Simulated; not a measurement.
Geometry relaxation, with input and output: NiO (part 1 of 2)

- system: NiO (4 atoms in the cell)
- method: DFT PBE, scalar-relativistic, plane waves, PAW, spin-polarised

The structure was made by a generator, so it may or may not be a known phase. Figures and captions count atoms from 1; the log counts them from 0 in places.

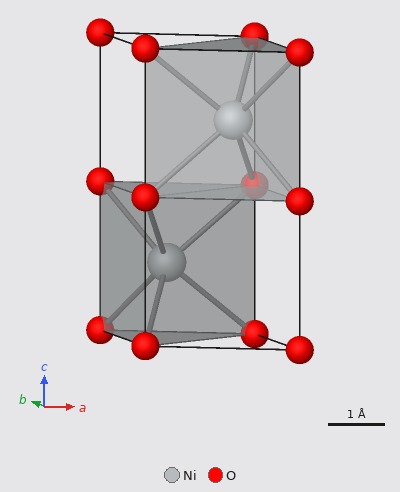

**Figure 1.** The starting structure (polyhedral view of the cell of the calculation, seen slightly off an axis; polyhedra are completed across the faces of the cell).

**Input file**
```yaml
crystal:
  lattice:
    - [2.8446278146, 0.0, 0.0]
    - [-1.4223139073, 2.4635199518, 0.0]
    - [0.0, 0.0, 5.3618940699]
  atoms:
    - { symbol: Ni, position: [0.6666666667, 0.3333333333, 0.75], spin: -1.56 }
    - { symbol: Ni, position: [0.3333333333, 0.6666666667, 0.25], spin: -1.56 }
    - { symbol: O, position: [0.0, 0.0, 0.0], spin: -0.43 }
    - { symbol: O, position: [0.0, 0.0, 0.5], spin: -0.43 }
basis:
  ecutwfc: 420
kpoints:
  mp_grid: { grid: [18, 18, 10] }
hamiltonian:
  xc: pbe
scf:
  occupations: { method: gaussian, width: 0.1 }
output:
  forces: true
  stress: true
  eigenvalues: true
  populations: true
  write_density: true
  write_potential: true
  elf: true
  volumetric_format: npy
magnetization:
  spin_polarized: true
relax:
  adjacent_minimum: "off"
  f_tol: 0.01
  max_steps: 80
  cell: { stress_tol: 0.05 }
```

Run on 1 thread of Arm Neoverse V1, 24 GiB of memory available, shared host.

Launched with:
```bash
dft run input.yaml --threads 1 --pin off --max-ram 2560MiB --backend cpu --events-out ev --progress --plain --runs-dir out
```

**The program's output**
```
Engine: dft, aarch64-unknown-linux-gnu
Pseudopotentials: kind: paw
Pseudopotential: Ni, paw, valence charge 18, recommended cutoff 420 eV (normal), Ni.paw
Pseudopotential: O, paw, valence charge 6, recommended cutoff 420 eV (normal), O.paw
Functional definition: PBE
  parameter kappa = 0.804
  parameter beta = 0.06672455060314922
  exchange = pbe_x(kappa = kappa, mu = beta*pi^2/3)
  correlation = pbe_c(beta = beta)
Crystal: 4 atoms, lattice volume = 37.575 Å³
Basis set: ecut = 420 eV, 737 PW (Γ), exchange–correlation on 40×40×72 points (8 copies of the dense FFT grid, shifted against one another)
Bands: 32, of which v1, the nominal top of the filled ones, is band 24 counted from 1 (23 counted from 0)
Symmetry: 24 space group operations
Space group: P63/mmc (ITA 194), of the structure as read, at distance tolerance 3.3e-5 Å
Magnetic group: BNS 194.263 (UNI 1493), of the structure as read, at distance tolerance 3.3e-5 Å
k-points: 222 of 3240
Non-local potential: Ni, projectors of the file, l = 0: 3, l = 1: 2, l = 2: 3, l = 3: 1
Non-local potential: O, projectors of the file, l = 0: 2, l = 1: 2, l = 2: 1
PAW form: soft (Blöchl's): semilocal exchange-correlation on the pseudo side does not see the compensation charge
PAW one-centre angular grid: Ni, 590 points (default); XC on 64 Gauss nodes
PAW one-centre angular grid: O, 110 points (default); XC on 64 Gauss nodes
Initial density: superposition of atomic densities (chi_scale 0.1, normalization cell, long waves kept (reshape's long-wave potential 0.00 eV rms))
Starting moments: Σ|m| = 3.98 μB on 4 of 4 sites
Initial wavefunctions: pseudopotential atomic-orbital guess
Functional: x = pbe(κ = 0.804, μ = 0.2195149727645171), c = pbe(β = 0.06672455060314922)
SCF iter   1: F=—  HF=-12808.630946 eV  |F-HF|=—  |Δ(HF+E_count)|=         —  Δρ=1.63e-1 (↑1.63e-1 ↓9.92e-2)  dr2=1.91e1  dr2_m=5.03e-1  M=-2.941 μB ∫|m|=2.958 μB  β_m=0.30  ethr=3.10e-3  ⟨swp⟩=5.2  Hψ=49358  notcnv=0  defer=14
Mixer restart at iter 1: flushing history
preconditioner: auto → Kerker (q_TF=auto, 2.842 Å⁻¹)  [metal: Δε(μ)=0.002 eV  Ē_g=12.495 eV  σ=0.100 eV  W_gap=0.01  n_scr=22 (ndim 8)  ℏωp=34.3 eV  f_vac=0.000  D(μ)=3.82/eV (n_scr^D=36)]
spin=Collinear: Kerker preconditioning applied to the charge; magnetization (m = ρ↑ − ρ↓) channel mixes plain (no charge-response kernel on spin).
SCF iter   2: F=—  HF=-12808.330342 eV  |F-HF|=—  |Δ(HF+E_count)|=   3.01e-1  Δρ=6.18e-2 (↑6.18e-2 ↓3.52e-2)  dr2=3.25e0  dr2_m=1.18e-1  M=-3.065 μB ∫|m|=3.091 μB  β_m=0.38  ethr=3.10e-3  ⟨swp⟩=3.0  Hψ=32706  notcnv=0  defer=1094
SCF iter   3: F=—  HF=-12809.328990 eV  |F-HF|=—  |Δ(HF+E_count)|=   9.99e-1  Δρ=2.70e-2 (↑2.70e-2 ↓1.63e-2)  dr2=5.79e-1  dr2_m=3.17e-2  M=-3.063 μB ∫|m|=3.096 μB  β_m=0.51  ethr=3.10e-3  ⟨swp⟩=2.0  Hψ=20252  notcnv=0  defer=1080
SCF iter   4: F=—  HF=-12810.224710 eV  |F-HF|=—  |Δ(HF+E_count)|=   8.96e-1  Δρ=1.57e-2 (↑1.57e-2 ↓1.18e-2)  dr2=1.48e-1  dr2_m=4.71e-3  M=-3.076 μB ∫|m|=3.118 μB  β_m=0.76  ethr=1.21e-3  ⟨swp⟩=2.1  Hψ=22851  notcnv=0  defer=1080
SCF iter   5: F=—  HF=-12810.427652 eV  |F-HF|=—  |Δ(HF+E_count)|=         —  Δρ=1.74e-2 (↑1.74e-2 ↓1.06e-2)  dr2=5.67e-2  dr2_m=5.49e-2  M=-3.305 μB ∫|m|=3.348 μB  β_m=0.76  ethr=3.08e-4  ⟨swp⟩=2.0  Hψ=23622  notcnv=0  defer=1080
Mixer restart at iter 5: flushing history
SCF iter   6: F=—  HF=-12810.465964 eV  |F-HF|=—  |Δ(HF+E_count)|=   3.83e-2  Δρ=1.03e-2 (↑9.35e-3 ↓1.03e-2)  dr2=1.18e-2  dr2_m=3.02e-2  M=-3.417 μB ∫|m|=3.462 μB  β_m=0.88  ethr=1.18e-4  ⟨swp⟩=2.1  Hψ=26059  notcnv=0  defer=1093
SCF iter   7: F=—  HF=-12810.489700 eV  |F-HF|=—  |Δ(HF+E_count)|=   2.37e-2  Δρ=1.52e-2 (↑1.52e-2 ↓4.14e-3)  dr2=6.93e-2  dr2_m=1.49e-2  M=-3.573 μB ∫|m|=3.622 μB  β_m=0.68  ethr=2.46e-5  ⟨swp⟩=2.0  Hψ=27927  notcnv=0  defer=1092
SCF iter   8: F=—  HF=-12810.462381 eV  |F-HF|=—  |Δ(HF+E_count)|=   2.73e-2  Δρ=5.69e-3 (↑5.69e-3 ↓1.50e-3)  dr2=6.65e-3  dr2_m=2.92e-3  M=-3.611 μB ∫|m|=3.661 μB  β_m=0.71  ethr=2.46e-5  ⟨swp⟩=2.0  Hψ=27338  notcnv=0  defer=1093
SCF iter   9: F=—  HF=-12810.464701 eV  |F-HF|=—  |Δ(HF+E_count)|=   2.32e-3  Δρ=2.34e-3 (↑2.34e-3 ↓5.53e-4)  dr2=1.53e-3  dr2_m=3.60e-4  M=-3.577 μB ∫|m|=3.627 μB  β_m=0.86  ethr=1.39e-5  ⟨swp⟩=2.1  Hψ=22793  notcnv=0  defer=1092
SCF iter  10: F=—  HF=-12810.464893 eV  |F-HF|=—  |Δ(HF+E_count)|=   1.91e-4  Δρ=2.41e-4 (↑2.41e-4 ↓1.63e-4)  dr2=3.94e-5  dr2_m=1.57e-6  M=-3.566 μB ∫|m|=3.616 μB  β_m=0.81  ethr=3.18e-6  ⟨swp⟩=2.0  Hψ=19661  notcnv=0  defer=1092
SCF iter  11: F=—  HF=-12810.464900 eV  |F-HF|=—  |Δ(HF+E_count)|=   7.69e-6  Δρ=7.03e-5 (↑7.03e-5 ↓6.18e-5)  dr2=1.47e-6  dr2_m=1.07e-6  M=-3.569 μB ∫|m|=3.619 μB  β_m=0.91  ethr=8.22e-8  ⟨swp⟩=2.2  Hψ=21401  notcnv=0  defer=1092
SCF iter  12: F=—  HF=-12810.464901 eV  |F-HF|=—  |Δ(HF+E_count)|=   5.32e-7  Δρ=6.49e-5 (↑5.46e-5 ↓6.49e-5)  dr2=6.36e-7  dr2_m=1.08e-6  M=-3.568 μB ∫|m|=3.618 μB  β_m=0.88  ethr=3.06e-9  ⟨swp⟩=2.0  Hψ=22828  notcnv=0  defer=1092
SCF iter  13: F=—  HF=-12810.464901 eV  |F-HF|=—  |Δ(HF+E_count)|=   8.77e-8  Δρ=1.69e-5 (↑1.24e-5 ↓1.69e-5)  dr2=8.71e-8  dr2_m=4.84e-8  M=-3.569 μB ∫|m|=3.618 μB  β_m=0.94  ethr=1.32e-9  ⟨swp⟩=2.0  Hψ=20071  notcnv=0  defer=1092
SCF iter  14: F=-12810.464901 eV  HF=-12810.464901 eV  |F-HF|=5.83e-9  |Δ(HF+E_count)|=   1.60e-8  Δρ=5.12e-6 (↑5.12e-6 ↓4.58e-6)  dr2=1.45e-8  dr2_m=2.74e-9  M=-3.569 μB ∫|m|=3.618 μB  ethr=1.82e-10  ⟨swp⟩=10.9  Hψ=94361  notcnv=0
SCF 1 converged in 14 iterations: F = -12810.464901 eV  dr2 = 1.45e-8
  greatest PAW one-centre occupation: 1.002 electrons in one spin orbital (limit 2), on the Ni atom at site 1 (counted from 0), in its partial waves of l = 1
relax step   1: F+E_penalty+E_count = -12810.46490103 eV  Δ(F+E_penalty+E_count) = +0.000e0 eV  max|allowed force component| = 3.701e-17 eV/Å  Δτ_max = 0.0000 Å  P = -0.275 GPa  Ω = 37.575 Å³  (14 SCF iters, dr2 threshold 1.00e-7 eV, accepted)
Crystal: 4 atoms, lattice volume = 37.543 Å³
Initial density: handed on by an earlier stage of this run
Starting moments: Σ|m| = 3.98 μB on 4 of 4 sites; this step starts from the density that it was given
Initial wavefunctions: those handed on with the density
iter 1 solved again at ethr=3.84e-9 eV; its pass at ethr=3.10e-3 eV (dr2=1.84e-6 eV) is discarded
SCF iter   1: F=—  HF=-12810.465087 eV  |F-HF|=—  |Δ(HF+E_count)|=         —  Δρ=1.42e-4 (↑1.10e-4 ↓1.42e-4)  dr2=2.33e-6  dr2_m=4.14e-6  M=-3.566 μB ∫|m|=3.615 μB  β_m=0.65  ethr=3.84e-9  ⟨swp⟩=3.1  Hψ=65922  notcnv=0
preconditioner: auto → none  [metal: Δε(μ)=0.002 eV  Ē_g=12.766 eV  σ=0.100 eV  W_gap=0.01  n_scr=2 (ndim 8)  ℏωp=34.3 eV  f_vac=0.000  D(μ)=4.64/eV (n_scr^D=68)]
SCF iter   2: F=—  HF=-12810.465090 eV  |F-HF|=—  |Δ(HF+E_count)|=   3.01e-6  Δρ=8.64e-5 (↑8.64e-5 ↓4.99e-5)  dr2=6.24e-7  dr2_m=1.47e-6  M=-3.565 μB ∫|m|=3.615 μB  β_m=0.65  ethr=3.84e-9  ⟨swp⟩=2.2  Hψ=20975  notcnv=0
SCF iter   3: F=—  HF=-12810.465093 eV  |F-HF|=—  |Δ(HF+E_count)|=   2.23e-6  Δρ=7.23e-5 (↑2.22e-5 ↓7.23e-5)  dr2=9.51e-7  dr2_m=5.12e-7  M=-3.565 μB ∫|m|=3.615 μB  β_m=0.64  ethr=1.30e-9  ⟨swp⟩=2.0  Hψ=25071  notcnv=0
SCF iter   4: F=—  HF=-12810.465093 eV  |F-HF|=—  |Δ(HF+E_count)|=   8.92e-8  Δρ=6.13e-5 (↑6.13e-5 ↓1.90e-5)  dr2=7.12e-7  dr2_m=4.54e-7  M=-3.564 μB ∫|m|=3.614 μB  β_m=0.75  ethr=1.30e-9  ⟨swp⟩=2.0  Hψ=25044  notcnv=0
SCF iter   5: F=—  HF=-12810.465093 eV  |F-HF|=—  |Δ(HF+E_count)|=   3.69e-7  Δρ=2.79e-5 (↑2.79e-5 ↓1.48e-5)  dr2=1.89e-7  dr2_m=8.42e-8  M=-3.564 μB ∫|m|=3.613 μB  β_m=0.72  ethr=1.30e-9  ⟨swp⟩=2.0  Hψ=21409  notcnv=0
SCF iter   6: F=-12810.465093 eV  HF=-12810.465093 eV  |F-HF|=7.69e-8  |Δ(HF+E_count)|=   4.52e-8  Δρ=1.99e-5 (↑1.99e-5 ↓3.97e-6)  dr2=1.03e-7  dr2_m=3.77e-8  M=-3.563 μB ∫|m|=3.613 μB  ethr=3.94e-10  ⟨swp⟩=5.9  Hψ=83228  notcnv=0
SCF 2 converged in 6 iterations: F = -12810.465093 eV  dr2 = 1.03e-7
relax step   2: F+E_penalty+E_count = -12810.46509287 eV  Δ(F+E_penalty+E_count) = -1.918e-4 eV  max|allowed force component| = 3.701e-17 eV/Å  Δτ_max = 0.0000 Å  P = -0.155 GPa  Ω = 37.543 Å³  energy of the carried Pulay correction = +1.387e-4 eV  (6 SCF iters, dr2 threshold 2.55e-7 eV, accepted)
Crystal: 4 atoms, lattice volume = 37.504 Å³
iter 1 solved again at ethr=3.73e-9 eV; its pass at ethr=3.10e-3 eV (dr2=1.79e-6 eV) is discarded
SCF iter   1: F=—  HF=-12810.465275 eV  |F-HF|=—  |Δ(HF+E_count)|=         —  Δρ=1.52e-4 (↑1.18e-4 ↓1.52e-4)  dr2=1.95e-6  dr2_m=5.33e-6  M=-3.559 μB ∫|m|=3.609 μB  β_m=0.65  ethr=3.73e-9  ⟨swp⟩=3.4  Hψ=66945  notcnv=0
preconditioner: auto → none  [metal: Δε(μ)=0.008 eV  Ē_g=12.775 eV  σ=0.100 eV  W_gap=0.05  n_scr=2 (ndim 8)  ℏωp=34.3 eV  f_vac=0.000  D(μ)=4.64/eV (n_scr^D=68)]
SCF iter   2: F=—  HF=-12810.465278 eV  |F-HF|=—  |Δ(HF+E_count)|=   3.65e-6  Δρ=8.96e-5 (↑8.96e-5 ↓5.99e-5)  dr2=4.68e-7  dr2_m=1.83e-6  M=-3.559 μB ∫|m|=3.609 μB  β_m=0.65  ethr=3.73e-9  ⟨swp⟩=2.4  Hψ=21329  notcnv=0
SCF iter   3: F=—  HF=-12810.465281 eV  |F-HF|=—  |Δ(HF+E_count)|=   3.02e-6  Δρ=7.26e-5 (↑2.36e-5 ↓7.26e-5)  dr2=8.38e-7  dr2_m=5.75e-7  M=-3.558 μB ∫|m|=3.608 μB  β_m=0.63  ethr=9.74e-10  ⟨swp⟩=2.0  Hψ=25071  notcnv=0
SCF iter   4: F=—  HF=-12810.465281 eV  |F-HF|=—  |Δ(HF+E_count)|=   7.35e-9  Δρ=6.89e-5 (↑6.89e-5 ↓1.64e-5)  dr2=9.35e-7  dr2_m=5.10e-7  M=-3.558 μB ∫|m|=3.607 μB  β_m=0.72  ethr=9.74e-10  ⟨swp⟩=2.0  Hψ=25045  notcnv=0
SCF iter   5: F=—  HF=-12810.465282 eV  |F-HF|=—  |Δ(HF+E_count)|=   3.18e-7  Δρ=2.30e-5 (↑2.30e-5 ↓1.84e-5)  dr2=1.51e-7  dr2_m=8.07e-8  M=-3.557 μB ∫|m|=3.607 μB  β_m=0.69  ethr=9.74e-10  ⟨swp⟩=2.0  Hψ=22805  notcnv=0
SCF iter   6: F=—  HF=-12810.465281 eV  |F-HF|=—  |Δ(HF+E_count)|=   1.39e-7  Δρ=4.32e-6 (↑4.04e-6 ↓4.32e-6)  dr2=1.42e-8  dr2_m=1.59e-9  M=-3.556 μB ∫|m|=3.606 μB  β_m=0.76  ethr=3.16e-10  ⟨swp⟩=2.3  Hψ=23329  notcnv=0
SCF iter   7: F=—  HF=-12810.465281 eV  |F-HF|=—  |Δ(HF+E_count)|=   8.27e-8  Δρ=5.59e-6 (↑5.59e-6 ↓1.55e-6)  dr2=1.02e-8  dr2_m=2.26e-9  M=-3.556 μB ∫|m|=3.606 μB  β_m=0.88  ethr=2.96e-11  ⟨swp⟩=2.0  Hψ=20427  notcnv=0
SCF iter   8: F=-12810.465281 eV  HF=-12810.465281 eV  |F-HF|=5.43e-9  |Δ(HF+E_count)|=   2.65e-8  Δρ=5.12e-6 (↑5.12e-6 ↓1.24e-6)  dr2=6.32e-9  dr2_m=2.97e-9  M=-3.556 μB ∫|m|=3.606 μB  ethr=2.12e-11  ⟨swp⟩=4.8  Hψ=76746  notcnv=0
SCF 3 converged in 8 iterations: F = -12810.465281 eV  dr2 = 6.32e-9
relax step   3: F+E_penalty+E_count = -12810.46528148 eV  Δ(F+E_penalty+E_count) = -1.886e-4 eV  max|allowed force component| = 1.041e-17 eV/Å  Δτ_max = 0.0000 Å  P = +0.009 GPa  Ω = 37.504 Å³  energy of the carried Pulay correction = +3.077e-4 eV  (8 SCF iters, dr2 threshold 7.26e-8 eV, accepted)
Initial wavefunctions: pseudopotential atomic-orbital guess (no wavefunctions were taken with the density)
iter 1 solved again at ethr=4.87e-9 eV; its pass at ethr=3.10e-3 eV (dr2=2.34e-6 eV) is discarded
SCF iter   1: F=—  HF=-12810.464961 eV  |F-HF|=—  |Δ(HF+E_count)|=         —  Δρ=1.31e-5 (↑1.00e-5 ↓1.31e-5)  dr2=6.02e-8  dr2_m=2.55e-9  M=-3.556 μB ∫|m|=3.606 μB  β_m=0.65  ethr=4.87e-9  ⟨swp⟩=3.8  Hψ=93869  notcnv=0
preconditioner: auto → none  [metal: Δε(μ)=0.002 eV  Ē_g=12.775 eV  σ=0.100 eV  W_gap=0.01  n_scr=2 (ndim 8)  ℏωp=34.3 eV  f_vac=0.000  D(μ)=4.63/eV (n_scr^D=68)]
SCF iter   2: F=—  HF=-12810.464961 eV  |F-HF|=—  |Δ(HF+E_count)|=   3.77e-9  Δρ=7.66e-6 (↑7.66e-6 ↓7.36e-6)  dr2=5.13e-8  dr2_m=3.14e-9  M=-3.556 μB ∫|m|=3.606 μB  β_m=0.43  ethr=1.25e-10  ⟨swp⟩=2.0  Hψ=23142  notcnv=0
SCF iter   3: F=—  HF=-12810.464962 eV  |F-HF|=—  |Δ(HF+E_count)|=   3.06e-8  Δρ=3.13e-6 (↑2.80e-6 ↓3.13e-6)  dr2=2.42e-9  dr2_m=6.31e-10  M=-3.556 μB ∫|m|=3.606 μB  β_m=0.56  ethr=1.07e-10  ⟨swp⟩=2.0  Hψ=19704  notcnv=0
SCF iter   4: F=—  HF=-12810.464962 eV  |F-HF|=—  |Δ(HF+E_count)|=   2.55e-8  Δρ=2.70e-6 (↑2.70e-6 ↓1.19e-6)  dr2=2.29e-9  dr2_m=6.31e-10  M=-3.556 μB ∫|m|=3.606 μB  β_m=0.51  ethr=5.05e-12  ⟨swp⟩=2.0  Hψ=24708  notcnv=0
SCF iter   5: F=—  HF=-12810.464962 eV  |F-HF|=—  |Δ(HF+E_count)|=   1.70e-9  Δρ=1.08e-6 (↑8.34e-7 ↓1.08e-6)  dr2=2.96e-10  dr2_m=1.84e-10  M=-3.556 μB ∫|m|=3.606 μB  β_m=0.71  ethr=4.78e-12  ⟨swp⟩=2.3  Hψ=21530  notcnv=0
SCF iter   6: F=—  HF=-12810.464962 eV  |F-HF|=—  |Δ(HF+E_count)|=   1.18e-9  Δρ=3.27e-7 (↑3.27e-7 ↓1.58e-7)  dr2=9.30e-12  dr2_m=1.91e-11  M=-3.556 μB ∫|m|=3.606 μB  β_m=0.81  ethr=1.00e-12  ⟨swp⟩=2.3  Hψ=22301  notcnv=0
SCF iter   7: F=—  HF=-12810.464962 eV  |F-HF|=—  |Δ(HF+E_count)|=  3.27e-11  Δρ=2.75e-7 (↑2.75e-7 ↓5.80e-8)  dr2=1.61e-11  dr2_m=7.74e-12  M=-3.556 μB ∫|m|=3.606 μB  β_m=0.91  ethr=1.00e-12  ⟨swp⟩=1.0  Hψ=14208  notcnv=0
SCF iter   8: F=—  HF=-12810.464962 eV  |F-HF|=—  |Δ(HF+E_count)|=  4.37e-11  Δρ=4.33e-7 (↑4.33e-7 ↓1.14e-7)  dr2=4.12e-11  dr2_m=2.27e-11  M=-3.556 μB ∫|m|=3.606 μB  β_m=0.95  ethr=1.00e-12  ⟨swp⟩=1.0  Hψ=14208  notcnv=0
SCF iter   9: F=-12810.464962 eV  HF=-12810.464962 eV  |F-HF|=1.82e-12  |Δ(HF+E_count)|=  3.64e-12  Δρ=3.20e-8 (↑3.20e-8 ↓8.38e-9)  dr2=1.68e-13  dr2_m=1.25e-13  M=-3.556 μB ∫|m|=3.606 μB  ethr=1.00e-12  ⟨swp⟩=3.5  Hψ=53565  notcnv=0
SCF 4 converged in 9 iterations: F = -12810.464962 eV  dr2 = 1.68e-13
relax step   4: F+E_penalty+E_count = -12810.46496154 eV  Δ(F+E_penalty+E_count) = +3.199e-4 eV  max|allowed force component| = 2.544e-17 eV/Å  Δτ_max = 0.0000 Å  P = -0.001 GPa  Ω = 37.504 Å³  stress off target by 9.70e-3 GPa  SCF on the basis re-selected at this cell (its energy is not comparable with the rows above)  (9 SCF iters)
```

Run time: the PBE cell relaxation behind this (4 atoms in its input) took 2.8 min of wall time on one thread of Arm Neoverse V1. The machine was shared, and the program was a development build.
